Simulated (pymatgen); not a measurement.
# YB₆: neutron powder diffraction

YB₆ is cubic, space group Pm3̄m (No. 221). The neutron powder pattern was calculated from the crystal structure from 0° to 90° for neutrons of 1.5402 Å (kinematic theory, the nuclei alone scatter, the atoms at rest). Lines under 0.5 % of the strongest are left out.

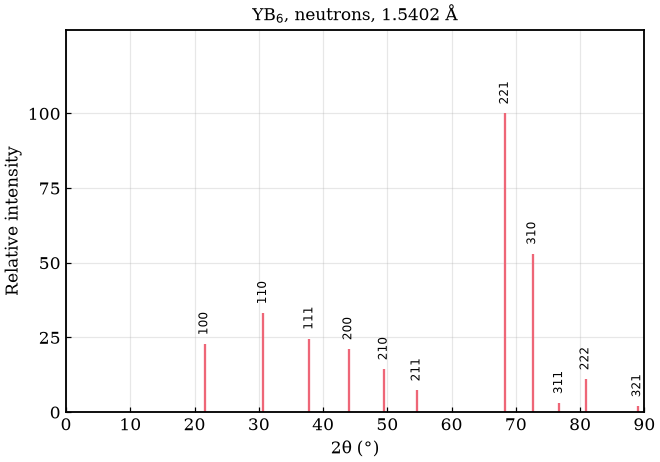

**What d belongs to the highest line, at 2θ = 68.35°?** d = λ / (2 sin θ) = 1.5402 / (2 × sin 34.175°) = 1.371 Å; the planes are (221).

**Where would the line at 72.61° stand with neutrons of 1.15 Å?** The spacing stays at 1.301 Å, so sin θ = 1.15 / (2 × 1.301) = 0.4420 and 2θ = 52.5°.

**The line at 72.61° is (310). How long is the edge of the cubic cell?** a = d√10 = 1.301 × 3.162 = 4.11 Å.

The run (pymatgen, neutron powder pattern, YB6) took 1.5 s on 1 thread of Arm Neoverse V1, shared host.
